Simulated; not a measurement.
**The substitutional impurity Ta_Ga in GaN (P6_3mc) at charge 0**

One charge state (0) of a substitutional impurity in GaN (P6_3mc), run in a cell of 72 host atoms with 1 Ga taken out and 1 Ta put in.

Main program and level: unnamed code; plane-wave PAW DFT, r2SCAN; relaxation and single points of a defect supercell.

### Step 1. The structure

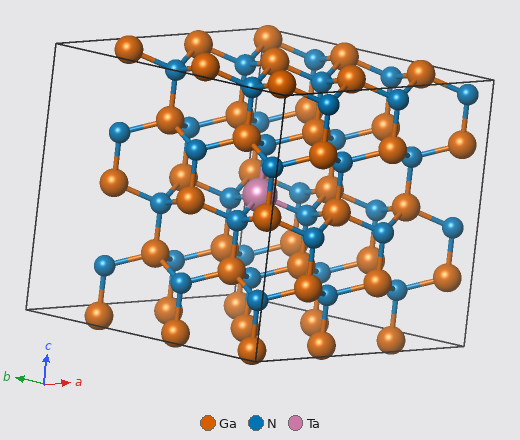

Start, viewed from a free direction; gallium orange, nitrogen blue, tantalum pink. Some periodic images of atoms are drawn too.

The cell holds 72 atoms: 35 Ga, 36 N and 1 Ta. Cell: a = 9.550 Å, b = 9.550 Å, c = 10.368 Å, α = 90.0°, β = 90.0°, γ = 120.0°. It derives from GaN (space group P6_3mc). Nearest the centre at fractional (0.444, 0.556, 0.500): Ta34 at 0.00 Å, N11 at 1.95 Å, N43 at 1.95 Å, N35 at 1.95 Å, N40 at 1.95 Å, Ga9 at 3.18 Å, Ga13 at 3.18 Å, Ga41 at 3.18 Å.

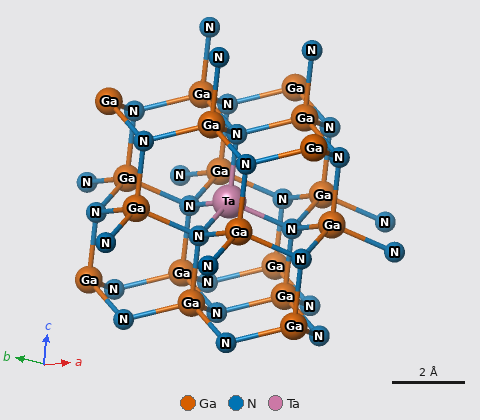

The atoms within 5 Å of the centre.

As a file:

```xyz
72
Lattice="9.5498 0.0000 0.0000 -4.7749 8.2704 0.0000 0.0000 0.0000 10.3677" Properties=species:S:1:pos:R:3 pbc="T T T"
Ga    1.5916    0.9189    2.5873
Ga    0.0000    1.8379    5.1792
N     1.5916    0.9189    4.5405
N     0.0000    1.8379    1.9486
Ga    1.5916    0.9189    7.7711
Ga    0.0000    1.8379   10.3630
N     1.5916    0.9189    9.7243
N     0.0000    1.8379    7.1324
Ga    0.0000    3.6757    2.5873
Ga   -1.5916    4.5947    5.1792
N     0.0000    3.6757    4.5405
N    -1.5916    4.5947    1.9486
Ga    0.0000    3.6757    7.7711
Ga   -1.5916    4.5947   10.3630
N     0.0000    3.6757    9.7243
N    -1.5916    4.5947    7.1324
Ga   -1.5916    6.4325    2.5873
Ga   -3.1833    7.3515    5.1792
N    -1.5916    6.4325    4.5405
N    -3.1833    7.3515    1.9486
Ga   -1.5916    6.4325    7.7711
Ga   -3.1833    7.3515   10.3630
N    -1.5916    6.4325    9.7243
N    -3.1833    7.3515    7.1324
Ga    4.7749    0.9189    2.5873
Ga    3.1833    1.8379    5.1792
N     4.7749    0.9189    4.5405
N     3.1833    1.8379    1.9486
Ga    4.7749    0.9189    7.7711
Ga    3.1833    1.8379   10.3630
N     4.7749    0.9189    9.7243
N     3.1833    1.8379    7.1324
Ga    3.1833    3.6757    2.5873
Ta    1.5916    4.5947    5.1792
N     3.1833    3.6757    4.5405
N     1.5916    4.5947    1.9486
Ga    3.1833    3.6757    7.7711
Ga    1.5916    4.5947   10.3630
N     3.1833    3.6757    9.7243
N     1.5916    4.5947    7.1324
Ga    1.5916    6.4325    2.5873
Ga    0.0000    7.3515    5.1792
N     1.5916    6.4325    4.5405
N     0.0000    7.3515    1.9486
Ga    1.5916    6.4325    7.7711
Ga    0.0000    7.3515   10.3630
N     1.5916    6.4325    9.7243
N     0.0000    7.3515    7.1324
Ga    7.9582    0.9189    2.5873
Ga    6.3665    1.8379    5.1792
N     7.9582    0.9189    4.5405
N     6.3665    1.8379    1.9486
Ga    7.9582    0.9189    7.7711
Ga    6.3665    1.8379   10.3630
N     7.9582    0.9189    9.7243
N     6.3665    1.8379    7.1324
Ga    6.3665    3.6757    2.5873
Ga    4.7749    4.5947    5.1792
N     6.3665    3.6757    4.5405
N     4.7749    4.5947    1.9486
Ga    6.3665    3.6757    7.7711
Ga    4.7749    4.5947   10.3630
N     6.3665    3.6757    9.7243
N     4.7749    4.5947    7.1324
Ga    4.7749    6.4325    2.5873
Ga    3.1833    7.3515    5.1792
N     4.7749    6.4325    4.5405
N     3.1833    7.3515    1.9486
Ga    4.7749    6.4325    7.7711
Ga    3.1833    7.3515   10.3630
N     4.7749    6.4325    9.7243
N     3.1833    7.3515    7.1324
```

Screening for the image-charge correction: ε∞ = (5.83, 5.83, 6.02), ε0 = (10.10, 10.10, 11.19), computed on the host (DFPT, PBEsol, on the r2SCAN cell), and a cell off the functional's own equilibrium shifts the ionic part.

The cell's shortest repeat is 9.5 Å.

Spin is on, and the cell's moment is fixed at 2 μB.

### Step 2. Geometry, r2SCAN

Each atom starts 0.05 Å or so off its site in a random direction: a symmetric start keeps its symmetry, and would miss off-centre moves and Jahn–Teller distortions. Forces are taken at one point at (¼, ¼, ¼). The moment is locked at 2 μB to get this spin state; other moments, where tried, are runs of their own.

Input file q0_M2.relax/input.yaml:

```yaml
crystal:
  lattice:
    - [3.18327254, 0.0, 0.0]
    - [-1.59163627, 2.75679489, 0.0]
    - [0.0, 0.0, 5.18383161]
  atoms:
    - { symbol: Ga, position: [0.66666667, 0.33333333, 0.49910624] }
    - { symbol: Ga, position: [0.33333333, 0.66666667, 0.99910624] }
    - { symbol: "N", position: [0.66666667, 0.33333333, 0.87589376] }
    - { symbol: "N", position: [0.33333333, 0.66666667, 0.37589376] }
  supercell: [3, 3, 2]
  defects: [{ substitution: { at: 33, symbol: Ta } }]
basis:
  ecutwfc: 500
  xc_grid: 2
hamiltonian:
  xc: r2scan
  pseudopotentials: { kind: paw, paw: { folder: soft_1 } }
kpoints:
  mp_grid: { grid: [1, 1, 1], shift: [0.25, 0.25, 0.25] }
magnetization:
  spin_polarized: true
  initial_magnetization: 2
  spin_locking: { lock_magnetization: hard }
scf:
  occupations: { method: fixed }
  max_iter: 100
output:
  forces: true
  charged_corrections: { epsilon: [5.83, 5.83, 6.02], static_epsilon: [10.1, 10.1, 11.19] }
relax:
  f_tol: 0.02
  max_steps: 80
  random_displacement: { amplitude: 0.05, seed: 4936 }
checkpoint:
  write: "../q0_M2.relax.run"
  compress: false
  write_wavefunctions: true
  write_every: 100000
```

The run is started by

```bash
> dft run input.yaml --threads 4 --pin off --max-ram 15073MiB --backend cpu --events-out ev --progress --plain --runs-dir out
```

Numbers of over 12 decimals in the logs are rounded to 6 here.

The program printed:

```text
[... repeated set-up lines and file paths are left out, and long positions are rounded to six places ...]
Warning: This run holds its total moment fixed (magnetization.spin_locking.lock_magnetization: hard) and mixes its density by anderson or broyden (scf.mixing.algorithm, typed or taken by auto). [...]
Engine: dft, aarch64-unknown-linux-gnu
Pseudopotentials: kind: paw
Pseudopotential: Ga, paw, valence charge 13, recommended cutoff 500 eV (meta_gga), soft_1/Ga.paw
Pseudopotential: N, paw, valence charge 5, recommended cutoff 500 eV (meta_gga), soft_1/N.paw
Pseudopotential: Ta, paw, valence charge 13, recommended cutoff 500 eV (meta_gga), soft_1/Ta.paw
Functional definition: r2SCAN
  parameter k0 = 0.174
  parameter k1 = 0.065
  parameter a1 = 4.9479
  exchange = r2scan_x(k0 = k0, k1 = k1, a1 = a1)
  correlation = r2scan_c
Crystal: 72 atoms, lattice volume = 818.845 Å³
Basis set: ecut = 500 eV, 20899 PW (Γ), exchange–correlation on 144×144×160 points (8 copies of the dense FFT grid, shifted against one another)
Bands: 397, of which v1, the nominal top of the filled ones, is band 324 counted from 1 (323 counted from 0)
Symmetry: 1 space group operations
k-points: 1
Non-local potential: Ga, projectors of the file, l = 0: 2, l = 1: 2, l = 2: 3, l = 3: 1
Non-local potential: N, projectors of the file, l = 0: 2, l = 1: 2, l = 2: 1
Non-local potential: Ta, projectors of the file, l = 0: 3, l = 1: 2, l = 2: 2, l = 3: 1
PAW form: soft (Blöchl's): semilocal exchange-correlation on the pseudo side does not see the compensation charge
PAW frozen core: Ga, regenerated for the run's functional (the file was generated under x = pbe(κ = 0.804, μ = 0.219515), c = pbe(β = 0.066725))
PAW frozen core: N, regenerated for the run's functional (the file was generated under x = pbe(κ = 0.804, μ = 0.219515), c = pbe(β = 0.066725))
PAW frozen core: Ta, regenerated for the run's functional (the file was generated under x = pbe(κ = 0.804, μ = 0.219515), c = pbe(β = 0.066725))
PAW one-centre angular grid: Ga, 590 points (default); XC on 160 Gauss nodes
PAW one-centre angular grid: N, 302 points (default); XC on 160 Gauss nodes
PAW one-centre angular grid: Ta, 590 points (default); XC on 160 Gauss nodes
Initial density: superposition of atomic densities (chi_scale 0.1, normalization cell, long waves kept (reshape's long-wave potential 0.18 eV rms))
Starting moments: Σ|m| = 2 μB on 72 of 72 sites
Initial wavefunctions: pseudopotential atomic-orbital guess
Functional: x = r2scan, c = r2scan; τ floored in thin density (d = 2e-4 eV/Å³)
SCF iter   1: F=—  HF=-156518.394205 eV  |F-HF|=—  |Δ(HF+E_count)|=         —  Δρ=5.92e-2 (↑5.70e-2 ↓5.92e-2)  dr2=9.11e1  dr2_τ=2.73e0  dr2_m=6.56e-1  M=2.000 μB ∫|m|=2.113 μB  β_m=1.20  ethr=3.10e-3  ⟨swp⟩=5.0  Hψ=2086  notcnv=0  defer=134
preconditioner: auto → Resta (q_TF=auto, 2.624 Å⁻¹)  ε∞=4.5  [insulator: Δε(μ)=0.466 eV  Ē_g=17.621 eV  n_scr=236 (ndim 8)  ℏωp=32.8 eV  f_vac=0.000  ε∞_Penn≈4.5]
spin=Collinear: Resta preconditioning applied to the charge; magnetization (m = ρ↑ − ρ↓) channel mixes plain (no charge-response kernel on spin).
SCF iter   2: F=—  HF=-156504.231965 eV  |F-HF|=—  |Δ(HF+E_count)|=    1.42e1  Δρ=3.70e-2 (↑3.70e-2 ↓3.67e-2)  dr2=3.40e1  dr2_τ=1.30e-1  dr2_m=1.20e-2  M=2.000 μB ∫|m|=2.234 μB  β_m=1.20  ethr=3.10e-3  ⟨swp⟩=2.0  Hψ=1532  notcnv=0  defer=135  κ⁻¹=1.0e0(r=1)
SCF iter   3: F=—  HF=-156501.358058 eV  |F-HF|=—  |Δ(HF+E_count)|=    2.87e0  Δρ=1.74e-2 (↑1.63e-2 ↓1.74e-2)  dr2=5.28e0  dr2_τ=3.48e-2  dr2_m=1.38e-2  M=2.000 μB ∫|m|=2.156 μB  β_m=1.20  ethr=3.10e-3  ⟨swp⟩=2.5  Hψ=1200  notcnv=0  defer=134  κ⁻¹=9.4e-2(r=2)
SCF iter   4: F=—  HF=-156501.438526 eV  |F-HF|=—  |Δ(HF+E_count)|=   8.05e-2  Δρ=9.59e-3 (↑9.59e-3 ↓9.34e-3)  dr2=1.68e0  dr2_τ=1.71e-2  dr2_m=1.06e-2  M=2.000 μB ∫|m|=2.161 μB  β_m=1.20  ethr=8.15e-4  ⟨swp⟩=2.0  Hψ=1195  notcnv=0  defer=141  κ⁻¹=1.4e-2(r=3)
SCF iter   5: F=—  HF=-156501.381975 eV  |F-HF|=—  |Δ(HF+E_count)|=   5.66e-2  Δρ=4.33e-3 (↑4.33e-3 ↓3.91e-3)  dr2=7.34e-1  dr2_τ=3.08e-3  dr2_m=5.86e-3  M=2.000 μB ∫|m|=2.179 μB  β_m=1.20  ethr=2.59e-4  ⟨swp⟩=2.5  Hψ=1313  notcnv=0  defer=142  κ⁻¹=1.7e-3(r=4)
SCF iter   6: F=—  HF=-156501.340242 eV  |F-HF|=—  |Δ(HF+E_count)|=   4.17e-2  Δρ=3.85e-3 (↑3.85e-3 ↓2.59e-3)  dr2=2.21e-1  dr2_τ=1.36e-2  dr2_m=3.98e-2  M=2.000 μB ∫|m|=2.175 μB  β_m=1.20  ethr=1.13e-4  ⟨swp⟩=5.0  Hψ=1329  notcnv=0  defer=142  κ⁻¹=1.5e-3(r=5)
SCF iter   7: F=—  HF=-156501.422688 eV  |F-HF|=—  |Δ(HF+E_count)|=   8.24e-2  Δρ=3.46e-3 (↑3.46e-3 ↓1.41e-3)  dr2=2.54e-1  dr2_τ=6.08e-3  dr2_m=2.19e-2  M=2.000 μB ∫|m|=2.178 μB  β_m=1.20  ethr=3.41e-5  ⟨swp⟩=2.0  Hψ=1534  notcnv=0  defer=142  κ⁻¹=7.8e-4(r=6)
SCF iter   8: F=—  HF=-156501.420712 eV  |F-HF|=—  |Δ(HF+E_count)|=   1.98e-3  Δρ=1.89e-3 (↑1.89e-3 ↓1.35e-3)  dr2=6.88e-2  dr2_τ=9.34e-4  dr2_m=3.42e-3  M=2.000 μB ∫|m|=2.167 μB  β_m=1.20  ethr=3.41e-5  ⟨swp⟩=3.0  Hψ=1322  notcnv=0  defer=142  κ⁻¹=7.2e-5(r=7)
SCF iter   9: F=—  HF=-156501.429070 eV  |F-HF|=—  |Δ(HF+E_count)|=   8.36e-3  Δρ=9.16e-4 (↑9.16e-4 ↓8.11e-4)  dr2=1.21e-2  dr2_τ=1.17e-4  dr2_m=4.64e-4  M=2.000 μB ∫|m|=2.165 μB  β_m=1.20  ethr=1.06e-5  ⟨swp⟩=3.5  Hψ=1422  notcnv=0  defer=142  κ⁻¹=3.9e-5(r=8)
SCF iter  10: F=—  HF=-156501.433967 eV  |F-HF|=—  |Δ(HF+E_count)|=   4.90e-3  Δρ=3.08e-4 (↑3.08e-4 ↓2.09e-4)  dr2=2.33e-3  dr2_τ=4.01e-5  dr2_m=1.01e-4  M=2.000 μB ∫|m|=2.165 μB  β_m=1.20  ethr=1.86e-6  ⟨swp⟩=2.0  Hψ=1317  notcnv=0  defer=142  κ⁻¹=3.1e-5(r=8)
SCF iter  11: F=—  HF=-156501.434314 eV  |F-HF|=—  |Δ(HF+E_count)|=   3.47e-4  Δρ=1.13e-4 (↑1.13e-4 ↓1.01e-4)  dr2=2.07e-4  dr2_τ=3.14e-6  dr2_m=8.38e-6  M=2.000 μB ∫|m|=2.165 μB  β_m=1.20  ethr=3.60e-7  ⟨swp⟩=2.0  Hψ=1095  notcnv=0  defer=137  κ⁻¹=5.9e-5(r=8)
SCF iter  12: F=—  HF=-156501.434496 eV  |F-HF|=—  |Δ(HF+E_count)|=   1.81e-4  Δρ=6.18e-5 (↑6.18e-5 ↓5.25e-5)  dr2=4.76e-5  dr2_τ=7.15e-7  dr2_m=1.20e-6  M=2.000 μB ∫|m|=2.165 μB  β_m=1.20  ethr=3.20e-8  ⟨swp⟩=2.0  Hψ=1308  notcnv=0  defer=139  κ⁻¹=1.7e-5(r=8)
SCF iter  13: F=—  HF=-156501.434597 eV  |F-HF|=—  |Δ(HF+E_count)|=   1.01e-4  Δρ=3.05e-5 (↑2.96e-5 ↓3.05e-5)  dr2=1.37e-5  dr2_τ=1.81e-7  dr2_m=2.63e-7  M=2.000 μB ∫|m|=2.165 μB  β_m=1.20  ethr=7.34e-9  ⟨swp⟩=2.0  Hψ=1312  notcnv=0  defer=139  κ⁻¹=3.5e-6(r=8)
SCF iter  14: F=—  HF=-156501.434627 eV  |F-HF|=—  |Δ(HF+E_count)|=   3.03e-5  Δρ=1.83e-5 (↑1.83e-5 ↓1.48e-5)  dr2=5.63e-6  dr2_τ=6.21e-8  dr2_m=1.40e-7  M=2.000 μB ∫|m|=2.165 μB  β_m=1.20  ethr=1.54e-9  ⟨swp⟩=3.0  Hψ=2094  notcnv=0  κ⁻¹=4.7e-6(r=8)
[...]
relax step   3: F+E_penalty+E_count = -156503.69930362 eV  Δ(F+E_penalty+E_count) = -5.129e-1 eV  max|allowed force component| = 7.908e-1 eV/Å  Δτ_max = 0.2000 Å  (8 SCF iters, dr2 threshold 4.30e-5 eV, accepted)
relax step   4: F+E_penalty+E_count = -156503.71948764 eV  Δ(F+E_penalty+E_count) = -2.018e-2 eV  max|allowed force component| = 4.314e-1 eV/Å  Δτ_max = 0.1106 Å  (7 SCF iters, dr2 threshold 1.00e-4 eV, accepted)
relax step   5: F+E_penalty+E_count = -156503.73336788 eV  Δ(F+E_penalty+E_count) = -1.388e-2 eV  max|allowed force component| = 4.610e-2 eV/Å  Δτ_max = 0.0612 Å  (7 SCF iters, dr2 threshold 5.54e-5 eV, accepted)
relax step   6: F+E_penalty+E_count = -156503.73336955 eV  Δ(F+E_penalty+E_count) = -1.669e-6 eV  max|allowed force component| = 4.470e-2 eV/Å  Δτ_max = 0.0000 Å  (5 SCF iters, accepted)
relax step   7: F+E_penalty+E_count = -156503.73352591 eV  Δ(F+E_penalty+E_count) = -1.564e-4 eV  max|allowed force component| = 4.000e-2 eV/Å  Δτ_max = 0.0063 Å  (8 SCF iters, accepted)
relax step   8: F+E_penalty+E_count = -156503.73375302 eV  Δ(F+E_penalty+E_count) = -2.271e-4 eV  max|allowed force component| = 6.791e-3 eV/Å  Δτ_max = 0.0034 Å  (6 SCF iters, dr2 threshold 1.28e-6 eV, accepted)
iter 1 solved again at ethr=1.25e-10 eV; its pass at ethr=3.10e-3 eV (dr2=8.11e-7 eV) is discarded
SCF iter   1: F=—  HF=-156503.733753 eV  |F-HF|=—  |Δ(HF+E_count)|=         —  Δρ=6.44e-6 (↑5.45e-6 ↓6.44e-6)  dr2=8.11e-7  dr2_τ=4.74e-9  dr2_m=7.34e-9  M=2.000 μB ∫|m|=2.149 μB  β_m=1.20  ethr=1.25e-10  ⟨swp⟩=1.0  Hψ=2016  notcnv=0  defer=133
SCF iter   2: F=—  HF=-156503.733753 eV  |F-HF|=—  |Δ(HF+E_count)|=   2.12e-8  Δρ=4.47e-6 (↑4.47e-6 ↓4.30e-6)  dr2=4.65e-7  dr2_τ=2.31e-9  dr2_m=5.10e-10  M=2.000 μB ∫|m|=2.149 μB  β_m=1.20  ethr=1.25e-10  ⟨swp⟩=1.5  Hψ=663  notcnv=0  defer=133  κ⁻¹=1.0e0(r=1)
SCF iter   3: F=—  HF=-156503.733753 eV  |F-HF|=—  |Δ(HF+E_count)|=   4.19e-8  Δρ=1.44e-6 (↑1.30e-6 ↓1.44e-6)  dr2=5.03e-8  dr2_τ=5.22e-10  dr2_m=1.74e-9  M=2.000 μB ∫|m|=2.149 μB  β_m=1.20  ethr=1.54e-11  ⟨swp⟩=2.0  Hψ=2754  notcnv=0  κ⁻¹=4.7e-2(r=2)
SCF iter   4: F=-156503.733753 eV  HF=-156503.733753 eV  |F-HF|=7.83e-9  |Δ(HF+E_count)|=   2.00e-8  Δρ=8.46e-7 (↑6.05e-7 ↓8.46e-7)  dr2=1.06e-8  dr2_τ=9.19e-11  dr2_m=2.99e-10  M=2.000 μB ∫|m|=2.149 μB  ethr=7.76e-12  ⟨swp⟩=2.5  Hψ=1452  notcnv=0
SCF 9 converged in 4 iterations: F = -156503.733753 eV  dr2 = 1.06e-8
relax step   9: F+E_penalty+E_count = -156503.73375317 eV  Δ(F+E_penalty+E_count) = -1.516e-7 eV  max|allowed force component| = 6.799e-3 eV/Å  Δτ_max = 0.0000 Å  (4 SCF iters, accepted)
NSCF: frozen V_eff on 1 k-points
the band table was solved once a step of the walk had ended and its energy, with any forces and stress, was formed, with the checks that follow a solve (2986 applications of the Hamiltonian). They found nothing against the state; [...]
iter 1 solved again at ethr=1.63e-12 eV; its pass at ethr=3.10e-3 eV (dr2=1.06e-8 eV) is discarded
SCF iter   1: F=—  HF=-156503.733753 eV  |F-HF|=—  |Δ(HF+E_count)|=         —  Δρ=8.44e-7 (↑6.03e-7 ↓8.44e-7)  dr2=1.05e-8  dr2_τ=9.23e-11  dr2_m=3.00e-10  M=2.000 μB ∫|m|=2.149 μB  β_m=1.20  ethr=1.63e-12  ⟨swp⟩=2.0  Hψ=2834  notcnv=0
SCF iter   2: F=-156503.733753 eV  HF=-156503.733753 eV  |F-HF|=4.74e-9  |Δ(HF+E_count)|=   4.51e-9  Δρ=5.53e-7 (↑5.53e-7 ↓5.29e-7)  dr2=5.95e-9  dr2_τ=3.73e-11  dr2_m=2.35e-11  M=2.000 μB ∫|m|=2.149 μB  ethr=1.62e-12  ⟨swp⟩=2.0  Hψ=1450  notcnv=0
SCF 10 converged in 2 iterations: F = -156503.733753 eV  dr2 = 5.95e-9
NSCF: frozen V_eff on 1 k-points
the band table was solved once a step of the walk had ended and its energy, with any forces and stress, was formed, with the checks that follow a solve (2235 applications of the Hamiltonian). They found nothing against the state; [...]
SCF converged after 2 iterations
Stability not checked: this state was not tested for a lower state beside it, because the mixer in use, unlike msr1, does not test its closes by its own steps (another_mixer; see scf.mixing.algorithm and scf.lower_state_search)
Magnetization: 2.0000 μB (325.0000 up, 323.0000 down)
Absolute magnetization: 2.1460 μB (∫|ρ↑−ρ↓|, with the PAW one-centre terms)
Spin contamination: 0.0077 ħ² per cell (⟨S²⟩ above its minimum at these occupations)
Per-site moments (μB) at R_I (Å): [(0.00018775, 0.801132), (0.0034427, 0.794164), (0.000194385, 0.803521), [... 69 left out ...]
Free energy (F): -156503.733753 eV
Harris-Foulkes:  -156503.733753 eV  (|F-HF|=4.74e-9)
Internal energy: -156503.733753 eV  (E = F + TS)
E sigma→0 (E₀):  -156503.733753 eV
Fermi energy:    12.877960 (↑ 12.877960, ↓ 9.294074) eV
--- Per-component energies (eV) ---
  E_band       = -608.993740
  E_kinetic    = 8954.690804
  E_local      = -50345.932197  (includes V_loc(G=0)·N_el)
  E_nonlocal   = -1830.848618
  E_hartree    = 31764.710096
  E_xc         = -4424.432874
  E_vxc        = -5251.081802  (∫ρ·V_xc dr)
  E_paw        = -83413.505429  (= ΣΔE_a)
  E_vpaw       = -15950.599253  (= ΣTr[D̂ρ^β])
  E_aug_tail   = 0.000871  (compensation charges beyond the density's cutoff)
  E_vtau       = 285.356156  (kinetic-family band-sum trace: ∫τ·v_τ [+ j·A + Jᵃ·Aᵃ] dr)
  E_ewald      = -57183.738248
  E_core_change = -24.678157  (= ΣΔE_core)
  E_smearing   = -0.000000  (= −TS)
  E_closure    = 0.000000  (closes the sum)
  Σ components = -156503.733753   (vs F -156503.733753, Δ=0.00e0)
--- Forces (eV/Å), atoms counted from 1 ---
  atom   1  Ga    -0.00007395    -0.00018196     0.00064049
  atom   2  Ga    -0.00120692    -0.00117164     0.00142789
  [... 6 atoms left out ...]
  atom   9  Ga    -0.00035387    -0.00120863    -0.00201822
  [... 1 atom left out ...]
  atom  11  N     -0.00260986    -0.00166108    -0.00049022
  [... 1 atom left out ...]
  atom  13  Ga     0.00047568     0.00082188     0.00196045
  [... 19 atoms left out ...]
  atom  33  Ga     0.00072227    -0.00080598     0.00011251
  atom  34  Ta     0.00316537     0.00679849     0.00115996
  atom  35  N      0.00092971    -0.00026696     0.00226183
  [... 4 atoms left out ...]
  atom  40  N      0.00109997    -0.00113770    -0.00273032
  atom  41  Ga     0.00030554     0.00061893     0.00018451
  [... 1 atom left out ...]
  atom  43  N     -0.00043590    -0.00047391     0.00175376
  [... 1 atom left out ...]
  atom  45  Ga     0.00042594    -0.00063888     0.00125488
  [... 27 atoms left out ...]
  max |Σ_I F_I| component: 1.14e-2 eV/Å
--- Band table (eV) ---
  k-point 0 ↑: bands = ["-57.7035", "-23.9686", "-23.9596", "-23.8986", [... 389 left out ...] "18.7462", "18.7971", "18.8526", "19.0315"]
  k-point 0 ↓: bands = ["-57.0655", "-23.1060", "-23.0871", "-22.7240", [... 389 left out ...] "18.7777", "18.8204", "18.9016", "19.0611"]
--- Relaxed structure (9 steps of the walk, 9 accepted, 0 SCFs on fresh bases) ---
  F+E_penalty+E_count = -156503.73375317 eV   max|allowed force component| = 6.799e-3 eV/Å
  atoms:
    - { symbol: Ga, position: [0.222044, 0.110737, 0.250351] }
    - { symbol: Ga, position: [0.106726, 0.219022, 0.501311] }
    [... 6 atoms left out ...]
    - { symbol: Ga, position: [0.216305, 0.441232, 0.247290] }
    [... 1 atom left out ...]
    - { symbol: N, position: [0.204692, 0.436355, 0.434287] }
    [... 1 atom left out ...]
    - { symbol: Ga, position: [0.223233, 0.444446, 0.751087] }
    [... 19 atoms left out ...]
    - { symbol: Ga, position: [0.558210, 0.441020, 0.247523] }
    - { symbol: Ta, position: [0.444580, 0.555623, 0.483923] }
    - { symbol: N, position: [0.563806, 0.435448, 0.434949] }
    [... 4 atoms left out ...]
    - { symbol: N, position: [0.444428, 0.554282, 0.691453] }
    - { symbol: Ga, position: [0.558302, 0.783278, 0.246857] }
    [... 1 atom left out ...]
    - { symbol: N, position: [0.563451, 0.795020, 0.433821] }
    [... 1 atom left out ...]
    - { symbol: Ga, position: [0.554641, 0.775713, 0.750869] }
    [... 27 atoms left out ...]
```

Wall time 11 min (4 threads of Arm Neoverse V1, shared host); peak memory 5 GiB.

(Part 1 of 2 ends here.)

[Logs are printed without paths, hosts, clocks, repeated set-up lines and the standing remarks that a program may print on its own settings, such as how far it seeks lower states.]

[Hosts, paths, dates, database ids (printed as entryN), source tags and the programs' standing remarks are cut or masked in the printed files.]

[A defect's name tells the site on which it was built; relaxed atoms can leave that site.]

[For some hosts the program warned that the k-mesh of the response run may be too coarse for force constants and the static dielectric constant; such warnings are not shown here.]
